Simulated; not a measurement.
# Cl_F (+1) in a 54-atom cell of LiF (Fm-3m)

One charge state (+1) of a substitutional impurity in LiF (Fm-3m), run in a cell of 54 host atoms with 1 F taken out and 1 Cl put in.

Method: plane-wave PAW DFT, PBEsol; relaxation and single points of a defect supercell at fixed charge in a uniform background.

**1. Starting point**

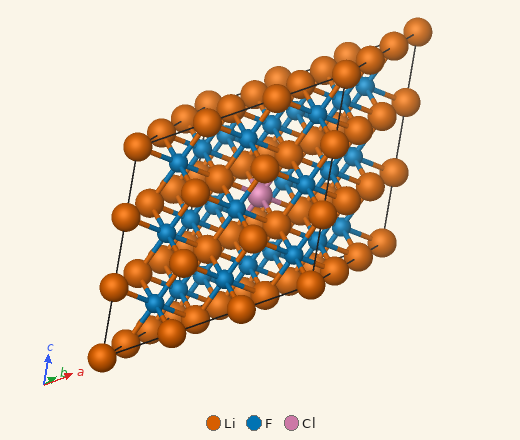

The starting structure, seen slightly off an axis (lithium orange, fluorine blue, chlorine pink). Bonds to atoms that aren't drawn are left out. Some periodic images of atoms are drawn too.

The cell holds 54 atoms: 27 Li, 26 F and 1 Cl. Cell: a = 8.499 Å, b = 8.499 Å, c = 8.499 Å, α = 60.0°, β = 60.0°, γ = 60.0°. It derives from LiF (space group Fm-3m). Nearest the centre at fractional (0.500, 0.500, 0.500): Cl28 at 0.00 Å, Li29 at 2.00 Å, Li35 at 2.00 Å, Li51 at 2.00 Å, Li47 at 2.00 Å, Li45 at 2.00 Å, Li33 at 2.00 Å, F12 at 2.83 Å. The cell carries charge +1.

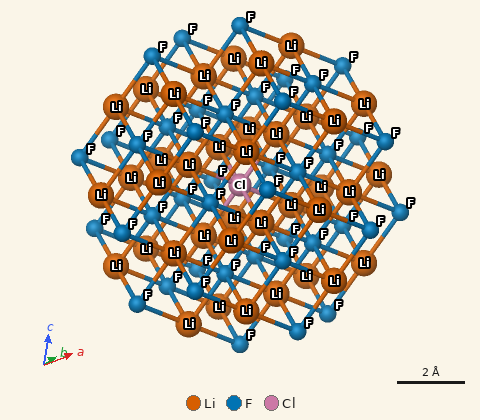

The atoms within 5 Å of the centre.

Known beforehand: the electronic dielectric constant, 2.09, and the static one, 9.46, from a response run on this crystal (DFPT, PBEsol) at that run's own cell.

The cell's shortest repeat is 8.5 Å.

The total moment is held at 1 μB.

**2. Geometry, PBEsol**

Each atom starts 0.05 Å or so off its site in a random direction: a symmetric start keeps its symmetry, and would miss off-centre moves and Jahn–Teller distortions. Forces are taken at one point at (¼, ¼, ¼). The cell holds 1 electron fewer than the neutral one, with a uniform background that keeps it neutral on the whole. The electron count is odd, so at least one spin is unpaired; this run locks the moment at 1 μB.

A first try with fixed occupations did not converge (100 cycles in all, 58 s). This run has a Fermi–Dirac width of 0.01 eV.

File qp1_M1.relax_smeared/input.yaml:

```yaml
crystal:
  lattice:
    - [0.0, 6.00988155, 6.00988155]
    - [6.00988155, 0.0, 6.00988155]
    - [6.00988155, 6.00988155, 0.0]
  atoms:
    - { symbol: Li, position: [0.0, 0.0, 0.0] }
    - { symbol: F, position: [0.16666667, 0.16666667, 0.16666667] }
    - { symbol: Li, position: [0.0, 0.0, 0.33333333] }
    - { symbol: F, position: [0.16666667, 0.16666667, 0.5] }
    - { symbol: Li, position: [0.0, 0.0, 0.66666667] }
    - { symbol: F, position: [0.16666667, 0.16666667, 0.83333333] }
    - { symbol: Li, position: [0.0, 0.33333333, 0.0] }
    - { symbol: F, position: [0.16666667, 0.5, 0.16666667] }
    - { symbol: Li, position: [0.0, 0.33333333, 0.33333333] }
    - { symbol: F, position: [0.16666667, 0.5, 0.5] }
    - { symbol: Li, position: [0.0, 0.33333333, 0.66666667] }
    - { symbol: F, position: [0.16666667, 0.5, 0.83333333] }
    - { symbol: Li, position: [0.0, 0.66666667, 0.0] }
    - { symbol: F, position: [0.16666667, 0.83333333, 0.16666667] }
    - { symbol: Li, position: [0.0, 0.66666667, 0.33333333] }
    - { symbol: F, position: [0.16666667, 0.83333333, 0.5] }
    - { symbol: Li, position: [0.0, 0.66666667, 0.66666667] }
    - { symbol: F, position: [0.16666667, 0.83333333, 0.83333333] }
    - { symbol: Li, position: [0.33333333, 0.0, 0.0] }
    - { symbol: F, position: [0.5, 0.16666667, 0.16666667] }
    - { symbol: Li, position: [0.33333333, 0.0, 0.33333333] }
    - { symbol: F, position: [0.5, 0.16666667, 0.5] }
    - { symbol: Li, position: [0.33333333, 0.0, 0.66666667] }
    - { symbol: F, position: [0.5, 0.16666667, 0.83333333] }
    - { symbol: Li, position: [0.33333333, 0.33333333, 0.0] }
    - { symbol: F, position: [0.5, 0.5, 0.16666667] }
    - { symbol: Li, position: [0.33333333, 0.33333333, 0.33333333] }
    - { symbol: Cl, position: [0.5, 0.5, 0.5] }
    - { symbol: Li, position: [0.33333333, 0.33333333, 0.66666667] }
    - { symbol: F, position: [0.5, 0.5, 0.83333333] }
    - { symbol: Li, position: [0.33333333, 0.66666667, 0.0] }
    - { symbol: F, position: [0.5, 0.83333333, 0.16666667] }
    - { symbol: Li, position: [0.33333333, 0.66666667, 0.33333333] }
    - { symbol: F, position: [0.5, 0.83333333, 0.5] }
    - { symbol: Li, position: [0.33333333, 0.66666667, 0.66666667] }
    - { symbol: F, position: [0.5, 0.83333333, 0.83333333] }
    - { symbol: Li, position: [0.66666667, 0.0, 0.0] }
    - { symbol: F, position: [0.83333333, 0.16666667, 0.16666667] }
    - { symbol: Li, position: [0.66666667, 0.0, 0.33333333] }
    - { symbol: F, position: [0.83333333, 0.16666667, 0.5] }
    - { symbol: Li, position: [0.66666667, 0.0, 0.66666667] }
    - { symbol: F, position: [0.83333333, 0.16666667, 0.83333333] }
    - { symbol: Li, position: [0.66666667, 0.33333333, 0.0] }
    - { symbol: F, position: [0.83333333, 0.5, 0.16666667] }
    - { symbol: Li, position: [0.66666667, 0.33333333, 0.33333333] }
    - { symbol: F, position: [0.83333333, 0.5, 0.5] }
    - { symbol: Li, position: [0.66666667, 0.33333333, 0.66666667] }
    - { symbol: F, position: [0.83333333, 0.5, 0.83333333] }
    - { symbol: Li, position: [0.66666667, 0.66666667, 0.0] }
    - { symbol: F, position: [0.83333333, 0.83333333, 0.16666667] }
    - { symbol: Li, position: [0.66666667, 0.66666667, 0.33333333] }
    - { symbol: F, position: [0.83333333, 0.83333333, 0.5] }
    - { symbol: Li, position: [0.66666667, 0.66666667, 0.66666667] }
    - { symbol: F, position: [0.83333333, 0.83333333, 0.83333333] }
  host:
    repeats: [3, 3, 3]
    atoms:
      - { symbol: Li, position: [0.0, 0.0, 0.0] }
      - { symbol: F, position: [0.5, 0.5, 0.5] }
total_charge: 1
basis:
  ecutwfc: 420
  xc_grid: 2
hamiltonian:
  xc: pbesol
  pseudopotentials: { kind: paw, paw: { folder: soft_1 }, xc_functional: pbe }
kpoints:
  mp_grid: { grid: [1, 1, 1], shift: [0.25, 0.25, 0.25] }
magnetization:
  spin_polarized: true
  initial_magnetization: 1
  spin_locking: { lock_magnetization: hard }
scf:
  occupations: { method: fermi_dirac, width: 0.01 }
  max_iter: 100
output:
  forces: true
  charged_corrections:
    epsilon: 2.09
    static_epsilon: 9.46
    defect_position: [0.5, 0.5, 0.5]
relax:
  f_tol: 0.02
  max_steps: 80
  random_displacement: { amplitude: 0.05, seed: 8673 }
checkpoint:
  write: "../qp1_M1.relax_smeared.run"
  compress: false
  write_wavefunctions: true
  write_every: 100000
```

On the command line:

```console
> dft run input.yaml --threads 4 --pin off --max-ram 7536MiB --backend cpu --events-out ev --progress --plain --runs-dir out
```

Numbers of over 12 decimals in the logs are rounded to 6 here.

Output:

```text
[... repeated set-up lines and file paths are left out, and long positions are rounded to six places ...]
Engine: dft, aarch64-unknown-linux-gnu
Pseudopotentials: kind: paw
Pseudopotential: Li, paw, valence charge 3, recommended cutoff 420 eV (normal), soft_1/Li.paw
Pseudopotential: F, paw, valence charge 7, recommended cutoff 420 eV (normal), soft_1/F.paw
Pseudopotential: Cl, paw, valence charge 7, recommended cutoff 420 eV (normal), soft_1/Cl.paw
Functional definition: PBEsol
  exchange = pbesol_x
  correlation = pbesol_c
Crystal: 54 atoms, lattice volume = 434.138 Å³
Basis set: ecut = 420 eV, 8441 PW (Γ), exchange–correlation on 120×120×120 points (8 copies of the dense FFT grid, shifted against one another)
Bands: 189, of which v1, the nominal top of the filled ones, is band 135 counted from 1 (134 counted from 0)
Symmetry: 1 space group operations
k-points: 1
Non-local potential: Li, projectors of the file, l = 0: 3, l = 1: 2, l = 2: 1
Non-local potential: F, projectors of the file, l = 0: 2, l = 1: 2, l = 2: 1
Non-local potential: Cl, projectors of the file, l = 0: 2, l = 1: 2, l = 2: 1
PAW form: soft (Blöchl's): semilocal exchange-correlation on the pseudo side does not see the compensation charge
PAW frozen core: F, regenerated for the run's functional, and the local potential with it (the file was generated under x = pbe(κ = 0.804, μ = 0.219515), c = pbe(β = 0.066725))
PAW frozen core: Cl, regenerated for the run's functional, and the local potential with it (the file was generated under x = pbe(κ = 0.804, μ = 0.219515), c = pbe(β = 0.066725))
PAW one-centre angular grid: Li, 110 points (default); XC on 64 Gauss nodes
PAW one-centre angular grid: F, 110 points (default); XC on 64 Gauss nodes
PAW one-centre angular grid: Cl, 110 points (default); XC on 64 Gauss nodes
Initial density: superposition of atomic densities (chi_scale 0.1, normalization cell, long waves kept (reshape's long-wave potential 0.20 eV rms))
Starting moments: Σ|m| = 1 μB on 54 of 54 sites
Initial wavefunctions: pseudopotential atomic-orbital guess
Functional: x = pbesol(κ = 0.804, μ = 0.123457), c = pbesol(β = 0.046)
SCF iter   1: F=—  HF=-27435.331354 eV  |F-HF|=—  |Δ(HF+E_count)|=         —  Δρ=3.98e-2 (↑3.01e-2 ↓3.98e-2)  dr2=1.46e1  dr2_m=3.90e-1  M=1.000 μB ∫|m|=1.031 μB  β_m=0.30  ethr=3.10e-3  ⟨swp⟩=6.0  Hψ=1624  notcnv=0  defer=60
preconditioner: auto → Resta (q_TF=auto, 2.519 Å⁻¹)  ε∞=2.9  [insulator: Δε(μ)=0.084 eV  Ē_g=18.994 eV  σ=0.010 eV  W_gap=0.97  n_scr=112 (ndim 8)  ℏωp=26.1 eV  f_vac=0.000  D(μ)=2.96/eV (n_scr^D=14)  ε∞_Penn≈2.9]
spin=Collinear: Resta preconditioning applied to the charge; magnetization (m = ρ↑ − ρ↓) channel mixes plain (no charge-response kernel on spin).
SCF iter   2: F=—  HF=-27435.159400 eV  |F-HF|=—  |Δ(HF+E_count)|=   1.72e-1  Δρ=2.83e-2 (↑2.12e-2 ↓2.83e-2)  dr2=7.37e0  dr2_m=2.05e-1  M=1.000 μB ∫|m|=1.042 μB  β_m=0.45  ethr=3.10e-3  ⟨swp⟩=2.0  Hψ=444  notcnv=0  defer=100
SCF iter   3: F=—  HF=-27435.952617 eV  |F-HF|=—  |Δ(HF+E_count)|=   7.93e-1  Δρ=2.35e-2 (↑1.38e-2 ↓2.35e-2)  dr2=4.18e0  dr2_m=2.56e-1  M=1.000 μB ∫|m|=1.073 μB  β_m=0.53  ethr=2.74e-3  ⟨swp⟩=2.0  Hψ=452  notcnv=0  defer=92
SCF iter   4: F=—  HF=-27436.315032 eV  |F-HF|=—  |Δ(HF+E_count)|=   3.62e-1  Δρ=1.52e-2 (↑4.45e-3 ↓1.52e-2)  dr2=1.57e0  dr2_m=2.30e-1  M=1.000 μB ∫|m|=1.131 μB  β_m=0.58  ethr=1.56e-3  ⟨swp⟩=2.0  Hψ=452  notcnv=0  defer=92
SCF iter   5: F=—  HF=-27436.164586 eV  |F-HF|=—  |Δ(HF+E_count)|=   1.50e-1  Δρ=1.12e-2 (↑4.51e-3 ↓1.12e-2)  dr2=9.49e-1  dr2_m=7.75e-2  M=1.000 μB ∫|m|=1.069 μB  β_m=0.50  ethr=5.84e-4  ⟨swp⟩=3.0  Hψ=474  notcnv=0  defer=92
SCF iter   6: F=—  HF=-27436.143395 eV  |F-HF|=—  |Δ(HF+E_count)|=   2.12e-2  Δρ=8.60e-3 (↑2.58e-3 ↓8.60e-3)  dr2=3.60e-1  dr2_m=6.88e-2  M=1.000 μB ∫|m|=1.085 μB  β_m=0.45  ethr=3.53e-4  ⟨swp⟩=2.0  Hψ=452  notcnv=0  defer=92
SCF iter   7: F=—  HF=-27436.141136 eV  |F-HF|=—  |Δ(HF+E_count)|=   2.26e-3  Δρ=9.57e-3 (↑1.71e-3 ↓9.57e-3)  dr2=5.19e-1  dr2_m=8.05e-2  M=1.000 μB ∫|m|=1.091 μB  β_m=0.37  ethr=1.34e-4  ⟨swp⟩=2.0  Hψ=302  notcnv=0  defer=92
SCF iter   8: F=—  HF=-27436.118288 eV  |F-HF|=—  |Δ(HF+E_count)|=   2.28e-2  Δρ=6.24e-3 (↑8.32e-4 ↓6.24e-3)  dr2=2.09e-1  dr2_m=4.03e-2  M=1.000 μB ∫|m|=1.080 μB  β_m=0.37  ethr=1.34e-4  ⟨swp⟩=2.0  Hψ=302  notcnv=0  defer=92
SCF iter   9: F=—  HF=-27436.116867 eV  |F-HF|=—  |Δ(HF+E_count)|=   1.42e-3  Δρ=6.76e-3 (↑4.63e-4 ↓6.76e-3)  dr2=3.14e-1  dr2_m=4.37e-2  M=1.000 μB ∫|m|=1.069 μB  β_m=0.36  ethr=7.78e-5  ⟨swp⟩=2.0  Hψ=302  notcnv=0  defer=92
SCF iter  10: F=—  HF=-27436.109580 eV  |F-HF|=—  |Δ(HF+E_count)|=   7.29e-3  Δρ=3.31e-3 (↑4.04e-4 ↓3.31e-3)  dr2=6.35e-2  dr2_m=1.06e-2  M=1.000 μB ∫|m|=1.063 μB  β_m=0.39  ethr=7.78e-5  ⟨swp⟩=1.0  Hψ=361  notcnv=0  defer=92
SCF iter  11: F=—  HF=-27436.106730 eV  |F-HF|=—  |Δ(HF+E_count)|=   2.85e-3  Δρ=2.35e-3 (↑2.63e-4 ↓2.35e-3)  dr2=2.13e-2  dr2_m=5.55e-3  M=1.000 μB ∫|m|=1.062 μB  β_m=0.37  ethr=2.36e-5  ⟨swp⟩=2.0  Hψ=294  notcnv=0  defer=92
SCF iter  12: F=—  HF=-27436.106161 eV  |F-HF|=—  |Δ(HF+E_count)|=   5.69e-4  Δρ=1.93e-3 (↑2.65e-4 ↓1.93e-3)  dr2=1.97e-2  dr2_m=3.46e-3  M=1.000 μB ∫|m|=1.064 μB  β_m=0.29  ethr=7.90e-6  ⟨swp⟩=2.0  Hψ=384  notcnv=0  defer=92
[...]
relax step  16: F+E_penalty+E_count = -27438.33311787 eV  Δ(F+E_penalty+E_count) = -1.188e-3 eV  max|allowed force component| = 2.547e-2 eV/Å  Δτ_max = 0.0112 Å  (9 SCF iters, dr2 threshold 1.42e-6 eV, accepted)
relax step  17: F+E_penalty+E_count = -27438.33404214 eV  Δ(F+E_penalty+E_count) = -9.243e-4 eV  max|allowed force component| = 1.774e-2 eV/Å  Δτ_max = 0.0076 Å  (10 SCF iters, accepted)
relax step  18: F+E_penalty+E_count = -27438.33561331 eV  Δ(F+E_penalty+E_count) = -1.571e-3 eV  max|allowed force component| = 2.620e-2 eV/Å  Δτ_max = 0.0324 Å  (11 SCF iters, accepted)
relax step  19: F+E_penalty+E_count = -27438.33612322 eV  Δ(F+E_penalty+E_count) = -5.099e-4 eV  max|allowed force component| = 1.737e-2 eV/Å  Δτ_max = 0.0070 Å  (9 SCF iters, accepted)
relax step  20: F+E_penalty+E_count = -27438.33648538 eV  Δ(F+E_penalty+E_count) = -3.622e-4 eV  max|allowed force component| = 1.017e-2 eV/Å  Δτ_max = 0.0060 Å  (10 SCF iters, accepted)
[...]
relax step  21: F+E_penalty+E_count = -27438.33696665 eV  Δ(F+E_penalty+E_count) = -4.813e-4 eV  max|allowed force component| = 8.668e-3 eV/Å  Δτ_max = 0.0158 Å  (11 SCF iters, accepted)
NSCF: frozen V_eff on 1 k-points
the band table was solved once a step of the walk had ended and its energy, with any forces and stress, was formed, with the checks that follow a solve (1686 applications of the Hamiltonian). They found nothing against the state; [...]
SCF converged after 11 iterations
Stability checked in part: among states of this total moment the steps that led to this state did not find it unstable. No probe was made; neither looks for a lower state of another moment (fixed_total_moment; see scf.lower_state_search)
Magnetization: 1.0000 μB (135.0000 up, 134.0000 down)
Absolute magnetization: 1.0803 μB (∫|ρ↑−ρ↓|, with the PAW one-centre terms)
Spin contamination: 0.0012 ħ² per cell (⟨S²⟩ above its minimum at these occupations)
Per-site moments (μB) at R_I (Å): [(7.54009818704522e-6, 0.806252), (0.00285992, 0.812182), (2.4462639894281108e-5, 0.820118), [... 51 left out ...]
Free energy (F): -27438.336967 eV
Harris-Foulkes:  -27438.336967 eV  (|F-HF|=8.15e-10)
Internal energy: -27438.336775 eV  (E = F + TS)
E sigma→0 (E₀):  -27438.336871 eV
Entropy (-TS):   -0.000191 eV (-0.004 meV/atom)
Fermi energy:    1.875980 (↑ 6.194843, ↓ 1.875980) eV
--- Per-component energies (eV) ---
  E_band       = -3053.751590
  E_kinetic    = 5774.478172
  E_local      = -17060.999802  (includes V_loc(G=0)·N_el)
  E_nonlocal   = 1784.848126
  E_hartree    = 5897.259919
  E_xc         = -2341.823066
  E_vxc        = -3004.004084  (∫ρ·V_xc dr)
  E_paw        = -6407.133316  (= ΣΔE_a)
  E_vpaw       = -2342.620484  (= ΣTr[D̂ρ^β])
  E_aug_tail   = 0.025951  (compensation charges beyond the density's cutoff)
  E_ewald      = -15086.174701
  E_core_change = 1.181941  (= ΣΔE_core)
  E_smearing   = -0.000191  (= −TS)
  E_closure    = -0.000000  (closes the sum)
  E_deformation_potential = 16.080820  (in the stress; not in F)
  Σ components = -27438.336967   (vs F -27438.336967, Δ=0.00e0)
--- Forces (eV/Å), atoms counted from 1 ---
  atom   1  Li     0.00053103     0.00047427    -0.00077295
  atom   2  F      0.00173255    -0.00071697    -0.00033632
  [... 7 atoms left out ...]
  atom  10  F      0.00240607    -0.00110431     0.00384840
  [... 13 atoms left out ...]
  atom  24  F     -0.00030275    -0.00789696     0.00866788
  [... 3 atoms left out ...]
  atom  28  Cl    -0.00040435    -0.00148752     0.00591358
  atom  29  Li     0.00108009    -0.00279686    -0.00608785
  [... 2 atoms left out ...]
  atom  32  F     -0.00015689     0.00674945    -0.00754481
  atom  33  Li     0.00132771    -0.00265478    -0.00612660
  [... 1 atom left out ...]
  atom  35  Li    -0.00643179     0.00188330    -0.00019512
  [... 9 atoms left out ...]
  atom  45  Li     0.00535428    -0.00196121    -0.00270701
  [... 1 atom left out ...]
  atom  47  Li    -0.00127420     0.00341256     0.00287170
  [... 3 atoms left out ...]
  atom  51  Li    -0.00073574     0.00340739     0.00249918
  [... 3 atoms left out ...]
  max |Σ_I F_I| component: 1.04e-6 eV/Å
--- Charged-cell corrections in eV (Makov–Payne, q = +1.000 e, ε = 9.460) ---
  F (periodic)     = -27438.336967  (uncorrected; the corrections below are reported, never added to it)
  E_corr1          = +0.290309  (monopole, q²α_M/2εL)
  F Makov-Payne    = -27438.046657  (F + E_corr1; no measured alignment; for a localised charge, not one spread in a band: unchecked)
  no potential alignment in this run, which stands beside a crystal: run the host's input off dft write-host-input, and read the two finished runs by dft place-levels (neither reads a slab, a wire or a sheet, whose cell leaves a vacuum)
--- Band table (eV) ---
  k-point 0 ↑: bands = ["-38.9852", "-38.9815", "-38.9728", "-38.9709", [... 181 left out ...] "18.5124", "18.5411", "18.6326", "18.6443"]
  k-point 0 ↓: bands = ["-38.9852", "-38.9816", "-38.9729", "-38.9710", [... 181 left out ...] "18.5207", "18.5497", "18.6476", "18.6653"]
--- Relaxed structure (21 steps of the walk, 19 accepted, 0 SCFs on fresh bases) ---
  F+E_penalty+E_count = -27438.33696665 eV   max|allowed force component| = 8.668e-3 eV/Å
  atoms:
    - { symbol: Li, position: [-5.679709545573441e-5, 0.000100, -0.000300] }
    - { symbol: F, position: [0.163418, 0.170553, 0.163642] }
    [... 7 atoms left out ...]
    - { symbol: F, position: [0.164939, 0.498534, 0.499030] }
    [... 13 atoms left out ...]
    - { symbol: F, position: [0.500435, 0.162114, 0.835753] }
    [... 3 atoms left out ...]
    - { symbol: Cl, position: [0.499701, 0.500010, 0.499999] }
    - { symbol: Li, position: [0.319890, 0.304018, 0.680036] }
    [... 2 atoms left out ...]
    - { symbol: F, position: [0.499447, 0.837921, 0.163817] }
    - { symbol: Li, position: [0.315264, 0.685321, 0.312423] }
    [... 1 atom left out ...]
    - { symbol: Li, position: [0.320145, 0.695476, 0.681121] }
    [... 9 atoms left out ...]
    - { symbol: Li, position: [0.679845, 0.305012, 0.318147] }
    [... 1 atom left out ...]
    - { symbol: Li, position: [0.684793, 0.315032, 0.686846] }
    [... 3 atoms left out ...]
    - { symbol: Li, position: [0.679955, 0.696048, 0.319312] }
    [... 3 atoms left out ...]
```

Wall time 4.3 min (4 threads of Arm Neoverse V1, shared host); peak memory 1.2 GiB; 17 min of CPU time.

The steps of the relaxation:

```tsv
step	energy less that of the first step (eV)	largest force component (eV/Å)
1	0.0000	2.8524
2	-1.1052	1.9875
3	-2.0705	0.3013
4	-1.8750	0.4393
5	-2.2149	0.0422
6	-2.2165	0.0156
7	-2.2167	0.0127
8	-2.2171	0.0097
9	-2.2174	0.0167
10	-2.0836	0.4198
11	-2.2178	0.0188
12	-2.2184	0.0228
13	-2.2240	0.0376
14	-2.2255	0.0394
15	-2.2261	0.0385
16	-2.2273	0.0255
17	-2.2282	0.0177
18	-2.2298	0.0262
19	-2.2303	0.0174
20	-2.2307	0.0102
21	-2.2312	0.0087
```

Relaxation steps 4, 10 were tried and not accepted.

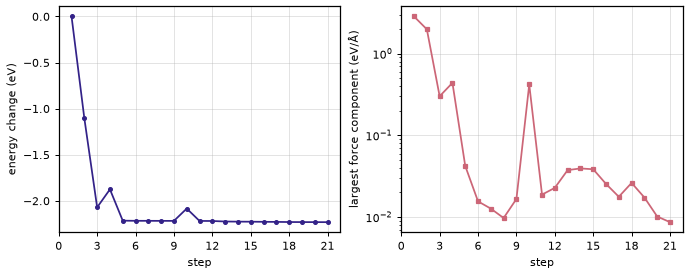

Energy and largest force along the relaxation.

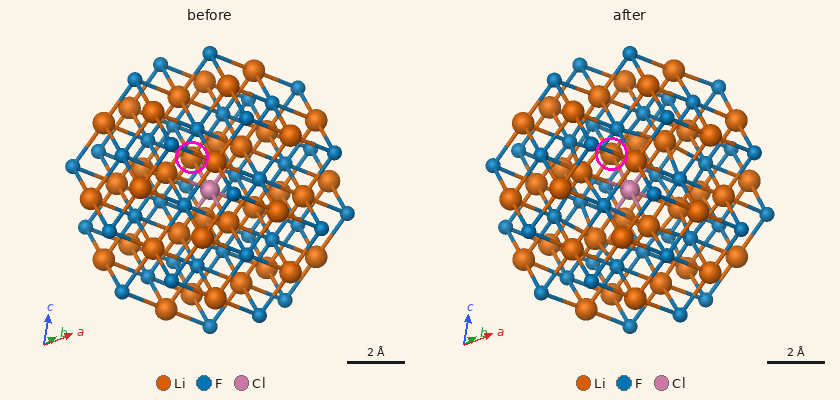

Before and after: the atoms that start within 5 Å of the centre. Li35, which moves most, is ringed if it is among them.

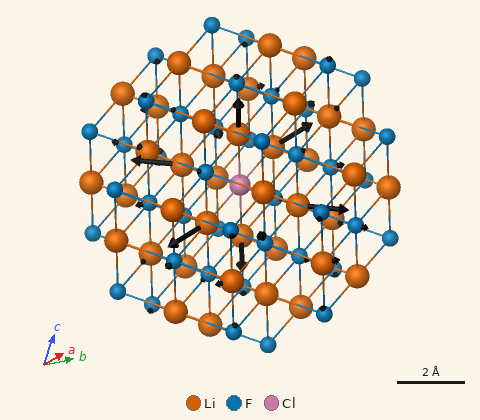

Displacements in the relaxation from the typed sites near the centre, exaggerated, the mean shift taken out; the longest in the cell stands for 0.28 Å.

The atoms that moved most (Å, from the sites as typed, ahead of the random displacement, the mean shift of all atoms taken out):

```tsv
atom	dx	dy	dz	length
Li35	0.261	0.010	0.094	0.278
Li45	-0.260	-0.010	-0.091	0.276
Li29	-0.095	0.002	-0.257	0.274
Li51	0.093	-0.002	0.256	0.273
Li47	0.012	0.232	-0.001	0.233
Li33	-0.012	-0.232	0.003	0.233
F12	-0.060	0.001	0.061	0.086
F44	0.059	-0.002	-0.060	0.084
```

The largest force component ends at 0.0087 eV/Å, within the tolerance of 0.02 eV/Å. The energy fell by 2.23 eV, counted from the randomly displaced start.

Neighbours of Cl28 at the end:

```tsv
atom	distance (Å)
Li47	2.235
Li33	2.236
Li29	2.261
Li51	2.263
Li35	2.265
Li45	2.267
F12	2.745
F44	2.751
```

(Continued in part 2 of 2.)

[Logs are printed without paths, hosts, clocks, repeated set-up lines and the standing remarks that a program may print on its own settings, such as how far it seeks lower states.]

[Hosts, paths, dates, database ids (printed as entryN), source tags and the programs' standing remarks are cut or masked in the printed files.]

[A defect's name tells the site on which it was built; relaxed atoms can leave that site.]

[For some hosts the program warned that the k-mesh of the response run may be too coarse for force constants and the static dielectric constant; such warnings are not shown here.]
